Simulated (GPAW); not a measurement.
# How the plane-wave cutoff moves the magnetism of MnBr2, part 2 of 2

Aim: see how far moments and order energies of MnBr2 move with the plane-wave cutoff, and what each rung costs.

GPAW 26.7.0; revPBE; plane waves with GPAW's PAW setups, scalar-relativistic.

So far, largest spin moment in the augmentation sphere (μB): step 2 (rung 1 (250 eV), start ferro +) 4.33; step 4 (rung 2 (325 eV), start ferro +) 4.34; step 5 (rung 2 (325 eV), start antiferro q=(0,1/2,0) +-) 4.31; step 6 (rung 3 (400 eV), start ferro +) 4.34; step 7 (rung 3 (400 eV), start antiferro q=(0,1/2,0) +-) 4.31.

The database entry behind the starting cell has ideal inner coordinates that were not refined, so it need not match the best structure at ambient conditions.

## (8) Rung 4 (500 eV), start ferro +

Input file order1.py:

```python
import json
import numpy as np
from ase import Atoms
from ase.parallel import paropen, parprint
from gpaw import GPAW

atoms = Atoms(['Mn', 'Br', 'Br'],
    cell=[[3.82, 0.0, 0.0],
         [-1.91, 3.30821704, 0.0],
         [0.0, 0.0, 6.19]],
    scaled_positions=[[0.0, 0.0, 0.0],
         [0.33333333, 0.66666667, 0.25],
         [0.66666667, 0.33333333, 0.75]],
    pbc=True,
    magmoms=[4.5, 0.0, 0.0])
atoms.calc = GPAW(mode={'name': 'pw', 'ecut': 500},
    xc='revPBE',
    kpts={'size': (6, 6, 6), 'gamma': True},
    occupations={'name': 'fermi-dirac', 'width': 0.02},
    convergence={'density': 1e-05, 'energy': 1e-05},
    maxiter=200,
    symmetry={'tolerance': 1e-4},
    txt='order1.txt')
e = atoms.get_potential_energy(force_consistent=True)
res = {'free_energy': e, 'energy_sigma0': atoms.get_potential_energy(), 'fermi_energy': atoms.calc.get_fermi_level()}
res['moments'] = atoms.get_magnetic_moments().tolist()
res['total'] = atoms.get_magnetic_moment()
parprint('site moments (muB):', np.round(res['moments'], 3))
parprint(f"total moment: {res['total']:.3f} muB")
parprint(f'free energy: {e:.6f} eV')
atoms.calc.write('order1.gpw')
with paropen('results.json', 'w') as f:
    json.dump(res, f)
```

The run is started by

```
> OMP_NUM_THREADS=1 mpirun -n 2 gpaw python order1.py > order1.log
```

Numbers of over 12 decimals in the logs are rounded to 6 here.

Log:

```text
site moments (muB): [4.34  0.094 0.094]
total moment: 5.000 muB
free energy: -14.465801 eV

--- order1.txt ---
Input parameters:
  mode=PW(ecut=500),
  convergence={'density': 1e-05, 'energy': 1e-05},
  kpts=MonkhorstPack(size=(6, 6, 6), gamma=True),
  maxiter=200,
  occupations=Occupations(name='fermi-dirac', width=0.02),
  symmetry=Symmetry(tolerance=0.0001),
  xc=XC(name='revPBE')

Diagonalizing LCAO Hamiltonian
[...]
|         18 |         7.871 |     0.000 |         8.396 |     0.000 |
|         19 |        10.979 |     0.000 |        11.831 |     0.000 |
|         20 |        10.979 |     0.000 |        11.831 |     0.000 |

Gap: 1.532 eV
Transition (v -> c):
  (s=0, k=3, n=16, [0.00, 0.00, 0.50]) -> (s=1, k=30, n=12, [0.50, 0.50, 0.00])
Direct/indirect transitions are different
Direct gap: 1.612 eV
Transition at: (s=0->1, k=30, n=16, [0.50, 0.50, 0.00])

[key lines of the parts left out:]
Free energy:     -14.465801
Converged in 11 steps
dipole moment: (-4.172046, -7.226196, -13.520925)  # |e|*Ang
Fermi level: 3.592
```

Wall time 18 s (2 MPI ranks of Arm Neoverse V2, shared host); peak memory 0.43 GiB; 37 s of CPU time.

This step gave:

```
magnetization  : 5.000 μB
final state    : ferromagnetic
largest moment : 4.340 μB
```

The largest moment is that of rung 3, at 0.93 times its CPU time.

## (9) Rung 4 (500 eV), start antiferro q=(0,1/2,0) +-

Input file order2.py:

```python
import json
import numpy as np
from ase import Atoms
from ase.parallel import paropen, parprint
from gpaw import GPAW

atoms = Atoms(['Mn', 'Mn', 'Br', 'Br', 'Br', 'Br'],
    cell=[[3.82, 0.0, 0.0],
         [-3.82, 6.61643408, 0.0],
         [0.0, 0.0, 6.19]],
    scaled_positions=[[0.0, 0.0, 0.0],
         [0.0, 0.5, 0.0],
         [0.33333333, 0.33333333, 0.25],
         [0.33333333, 0.83333333, 0.25],
         [0.66666667, 0.16666667, 0.75],
         [0.66666667, 0.66666667, 0.75]],
    pbc=True,
    magmoms=[4.5, -4.5, 0.0, 0.0, 0.0, 0.0])
atoms.calc = GPAW(mode={'name': 'pw', 'ecut': 500},
    xc='revPBE',
    kpts={'size': (6, 3, 6), 'gamma': True},
    occupations={'name': 'fermi-dirac', 'width': 0.02},
    convergence={'density': 1e-05, 'energy': 1e-05},
    maxiter=200,
    symmetry={'tolerance': 1e-4},
    txt='order2.txt')
e = atoms.get_potential_energy(force_consistent=True)
res = {'free_energy': e, 'energy_sigma0': atoms.get_potential_energy(), 'fermi_energy': atoms.calc.get_fermi_level()}
res['moments'] = atoms.get_magnetic_moments().tolist()
res['total'] = atoms.get_magnetic_moment()
parprint('site moments (muB):', np.round(res['moments'], 3))
parprint(f"total moment: {res['total']:.3f} muB")
parprint(f'free energy: {e:.6f} eV')
atoms.calc.write('order2.gpw')
with paropen('results.json', 'w') as f:
    json.dump(res, f)
```

The run is started by

```
> OMP_NUM_THREADS=1 mpirun -n 2 gpaw python order2.py > order2.log
```

Log:

```text
site moments (muB): [ 4.315 -4.315 -0.028  0.028  0.028 -0.028]
total moment: 0.000 muB
free energy: -28.969398 eV

--- order2.txt ---
Input parameters:
  mode=PW(ecut=500),
  convergence={'density': 1e-05, 'energy': 1e-05},
  kpts=MonkhorstPack(size=(6, 3, 6), gamma=True),
  maxiter=200,
  occupations=Occupations(name='fermi-dirac', width=0.02),
  symmetry=Symmetry(tolerance=0.0001),
  xc=XC(name='revPBE')

[...]
|         35 |         8.083 |     0.000 |         8.083 |     0.000 |
|         36 |         8.130 |     0.000 |         8.130 |     0.000 |
|        ... |               |           |               |           |
|         38 |        11.450 |     0.000 |        11.450 |     0.000 |

Gap: 1.857 eV
Transition (v -> c):
  (s=1, k=3, n=28, [0.00, 0.00, 0.50]) -> (s=1, k=0, n=29, [0.00, 0.00, 0.00])
Direct/indirect transitions are different
Direct gap: 1.875 eV
Transition at: (s=1, k=3, n=28, [0.00, 0.00, 0.50])

[key lines of the parts left out:]
Free energy:     -28.969398
Converged in 11 steps
dipole moment: (-8.344450, -14.453031, -27.043026)  # |e|*Ang
Fermi level: 3.881
```

Run time: 2.1 min. Hardware: 2 MPI ranks; peak memory 0.79 GiB.

Numbers from this step:

```
magnetization  : 0 μB
final state    : antiferromagnetic
largest moment : 4.315 μB
```

This start lies -18.9 meV a seeded atom from the first, a change of +0.0 meV since rung 3; its largest moment is 4.31 μB.

## (10) Rung 5 (650 eV), start ferro +

order1.py is the script of step 8 with these lines changed:

```diff
@@ -15,3 +15,3 @@
     magmoms=[4.5, 0.0, 0.0])
-atoms.calc = GPAW(mode={'name': 'pw', 'ecut': 500},
+atoms.calc = GPAW(mode={'name': 'pw', 'ecut': 650},
     xc='revPBE',
```

The run is started by

```
> OMP_NUM_THREADS=1 mpirun -n 2 gpaw python order1.py > order1.log
```

Log:

```text
site moments (muB): [4.34  0.094 0.094]
total moment: 5.000 muB
free energy: -14.469431 eV

--- order1.txt ---
Input parameters:
  mode=PW(ecut=650),
  convergence={'density': 1e-05, 'energy': 1e-05},
  kpts=MonkhorstPack(size=(6, 6, 6), gamma=True),
  maxiter=200,
  occupations=Occupations(name='fermi-dirac', width=0.02),
  symmetry=Symmetry(tolerance=0.0001),
  xc=XC(name='revPBE')

Diagonalizing LCAO Hamiltonian
[...]
|         18 |         7.871 |     0.000 |         8.396 |     0.000 |
|         19 |        10.978 |     0.000 |        11.830 |     0.000 |
|         20 |        10.978 |     0.000 |        11.830 |     0.000 |

Gap: 1.533 eV
Transition (v -> c):
  (s=0, k=3, n=16, [0.00, 0.00, 0.50]) -> (s=1, k=30, n=12, [0.50, 0.50, 0.00])
Direct/indirect transitions are different
Direct gap: 1.613 eV
Transition at: (s=0->1, k=30, n=16, [0.50, 0.50, 0.00])

[key lines of the parts left out:]
Free energy:     -14.469431
Converged in 11 steps
dipole moment: (-4.172032, -7.226171, -13.520877)  # |e|*Ang
Fermi level: 3.592
```

It took 35 s on 2 MPI ranks; peak memory 0.51 GiB; 71 s of CPU time.

This step gave:

* magnetization: 5.000 μB
* final state: ferromagnetic
* largest moment: 4.340 μB

The largest moment is that of rung 4, at 1.9 times its CPU time.

## (11) Rung 5 (650 eV), start antiferro q=(0,1/2,0) +-

order2.py is the script of step 9 with these lines changed:

```diff
@@ -18,3 +18,3 @@
     magmoms=[4.5, -4.5, 0.0, 0.0, 0.0, 0.0])
-atoms.calc = GPAW(mode={'name': 'pw', 'ecut': 500},
+atoms.calc = GPAW(mode={'name': 'pw', 'ecut': 650},
     xc='revPBE',
```

The run is started by

```
> OMP_NUM_THREADS=1 mpirun -n 2 gpaw python order2.py > order2.log
```

Log:

```text
site moments (muB): [ 4.315 -4.315 -0.028  0.028  0.028 -0.028]
total moment: 0.000 muB
free energy: -28.976693 eV

--- order2.txt ---
Input parameters:
  mode=PW(ecut=650),
  convergence={'density': 1e-05, 'energy': 1e-05},
  kpts=MonkhorstPack(size=(6, 3, 6), gamma=True),
  maxiter=200,
  occupations=Occupations(name='fermi-dirac', width=0.02),
  symmetry=Symmetry(tolerance=0.0001),
  xc=XC(name='revPBE')

[...]
|         35 |         8.083 |     0.000 |         8.083 |     0.000 |
|         36 |         8.130 |     0.000 |         8.130 |     0.000 |
|        ... |               |           |               |           |
|         38 |        11.449 |     0.000 |        11.445 |     0.000 |

Gap: 1.857 eV
Transition (v -> c):
  (s=1, k=3, n=28, [0.00, 0.00, 0.50]) -> (s=1, k=0, n=29, [0.00, 0.00, 0.00])
Direct/indirect transitions are different
Direct gap: 1.876 eV
Transition at: (s=1, k=3, n=28, [0.00, 0.00, 0.50])

[key lines of the parts left out:]
Free energy:     -28.976693
Converged in 12 steps
dipole moment: (-8.344419, -14.452978, -27.042927)  # |e|*Ang
Fermi level: 3.882
```

The job ended after 4.1 min (2 MPI ranks; peak memory 1 GiB; 8.3 min of CPU time).

This step gave:

| Property | Result |
| --- | --- |
| magnetization | 0 μB |
| final state | antiferromagnetic |
| largest moment | 4.315 μB |

This start lies -18.9 meV a seeded atom from the first, a change of -0.0 meV since rung 4; its largest moment is 4.31 μB.

## (12) Rung 6 (800 eV), start ferro +

order1.py is the script of step 10 with these lines changed:

```diff
@@ -15,3 +15,3 @@
     magmoms=[4.5, 0.0, 0.0])
-atoms.calc = GPAW(mode={'name': 'pw', 'ecut': 650},
+atoms.calc = GPAW(mode={'name': 'pw', 'ecut': 800},
     xc='revPBE',
```

The run is started by

```
> OMP_NUM_THREADS=1 mpirun -n 2 gpaw python order1.py > order1.log
```

Log:

```text
site moments (muB): [4.34  0.094 0.094]
total moment: 5.000 muB
free energy: -14.469947 eV

--- order1.txt ---
Input parameters:
  mode=PW(ecut=800),
  convergence={'density': 1e-05, 'energy': 1e-05},
  kpts=MonkhorstPack(size=(6, 6, 6), gamma=True),
  maxiter=200,
  occupations=Occupations(name='fermi-dirac', width=0.02),
  symmetry=Symmetry(tolerance=0.0001),
  xc=XC(name='revPBE')

Diagonalizing LCAO Hamiltonian
[...]
|         18 |         7.870 |     0.000 |         8.396 |     0.000 |
|         19 |        10.978 |     0.000 |        11.830 |     0.000 |
|         20 |        10.978 |     0.000 |        11.830 |     0.000 |

Gap: 1.533 eV
Transition (v -> c):
  (s=0, k=3, n=16, [0.00, 0.00, 0.50]) -> (s=1, k=30, n=12, [0.50, 0.50, 0.00])
Direct/indirect transitions are different
Direct gap: 1.613 eV
Transition at: (s=0->1, k=30, n=16, [0.50, 0.50, 0.00])

[key lines of the parts left out:]
Free energy:     -14.469947
Converged in 11 steps
dipole moment: (-4.172030, -7.226167, -13.520871)  # |e|*Ang
Fermi level: 3.592
```

The job ended after 42 s (2 MPI ranks; peak memory 0.57 GiB).

Read from the output:

```
magnetization  : 5.000 μB
final state    : ferromagnetic
largest moment : 4.340 μB
```

The largest moment is that of rung 5, at 1.2 times its CPU time.

## (13) Rung 6 (800 eV), start antiferro q=(0,1/2,0) +-

order2.py is the script of step 11 with these lines changed:

```diff
@@ -18,3 +18,3 @@
     magmoms=[4.5, -4.5, 0.0, 0.0, 0.0, 0.0])
-atoms.calc = GPAW(mode={'name': 'pw', 'ecut': 650},
+atoms.calc = GPAW(mode={'name': 'pw', 'ecut': 800},
     xc='revPBE',
```

The run is started by

```
> OMP_NUM_THREADS=1 mpirun -n 2 gpaw python order2.py > order2.log
```

Log:

```text
site moments (muB): [ 4.315 -4.315 -0.028  0.028  0.028 -0.028]
total moment: -0.000 muB
free energy: -28.977686 eV

--- order2.txt ---
Input parameters:
  mode=PW(ecut=800),
  convergence={'density': 1e-05, 'energy': 1e-05},
  kpts=MonkhorstPack(size=(6, 3, 6), gamma=True),
  maxiter=200,
  occupations=Occupations(name='fermi-dirac', width=0.02),
  symmetry=Symmetry(tolerance=0.0001),
  xc=XC(name='revPBE')

[...]
|         35 |         8.083 |     0.000 |         8.083 |     0.000 |
|         36 |         8.130 |     0.000 |         8.130 |     0.000 |
|        ... |               |           |               |           |
|         38 |        11.444 |     0.000 |        11.444 |     0.000 |

Gap: 1.857 eV
Transition (v -> c):
  (s=1, k=3, n=28, [0.00, 0.00, 0.50]) -> (s=1, k=0, n=29, [0.00, 0.00, 0.00])
Direct/indirect transitions are different
Direct gap: 1.876 eV
Transition at: (s=1, k=3, n=28, [0.00, 0.00, 0.50])

[key lines of the parts left out:]
Free energy:     -28.977686
Converged in 11 steps
dipole moment: (-8.344416, -14.452972, -27.042917)  # |e|*Ang
Fermi level: 3.882
```

Elapsed: 4.8 min, on 2 MPI ranks; peak memory 1.2 GiB.

Read from the output:

```yaml
magnetization: 0 μB
final_state: antiferromagnetic
largest_moment: 4.315 μB
```

This start lies -18.9 meV a seeded atom from the first, a change of +0.0 meV since rung 5; its largest moment is 4.31 μB.

## (14) The rungs together

Ladder, by row:

| rung | cutoff (eV) | state from the first start | state from the second start | second less first (meV a seeded atom) | moment, first (μB) | moment, second (μB) | CPU time (s) |
| --- | --- | --- | --- | --- | --- | --- | --- |
| 1 | 250 | ferromagnetic | antiferromagnetic | -19.25 | 4.333 | 4.307 | 131.5 |
| 2 | 325 | ferromagnetic | antiferromagnetic | -19.04 | 4.335 | 4.31 | 169.5 |
| 3 | 400 | ferromagnetic | antiferromagnetic | -18.92 | 4.339 | 4.314 | 265.6 |
| 4 | 500 | ferromagnetic | antiferromagnetic | -18.9 | 4.34 | 4.315 | 284.3 |
| 5 | 650 | ferromagnetic | antiferromagnetic | -18.92 | 4.34 | 4.315 | 565.9 |
| 6 | 800 | ferromagnetic | antiferromagnetic | -18.9 | 4.34 | 4.315 | 661.1 |

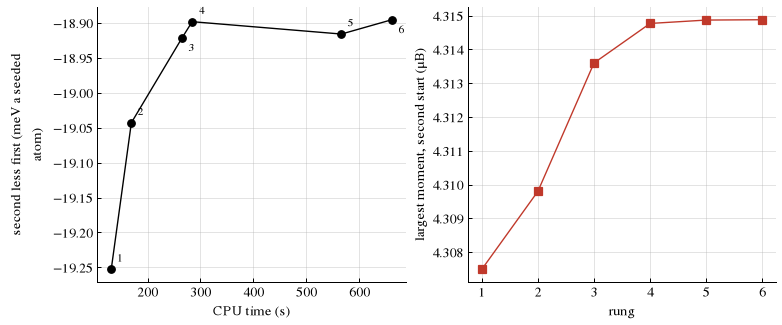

Result against cost, rungs numbered as in the table, and the moment by rung.

## (15) Results

| Quantity | Value |
| --- | --- |
| range of the moment in the table, second start | 4.31 to 4.31 μB |
| range of CPU time | 2.2 min to 11 min |
| range of the energy difference | -19.3 to -18.9 meV a seeded atom |
| first rung from which all stay within 2 meV of the last | 1 |

In words: From rung 1 on the result stays within 0.36 meV of the last rung, inside the margin of 2 meV set for it, at 20 % of the last rung's cost. The second start ends lower on every rung of the table; whether functional and cell give the true order is another question.

[Logs and program files are shortened in this print: banners, set-up blocks, solver, clock and traceback lines can be left out without a mark of their own.]

[Logs are printed without paths, hosts, clocks, repeated set-up lines and the standing remarks that a program may print on its own settings, such as how far it seeks lower states.]

[Hosts, paths, dates, database ids (printed as entryN), source tags and the programs' standing remarks are cut or masked in the printed files.]

[Where a cell is said to come from a database of computed structures, the database is the Materials Project.]
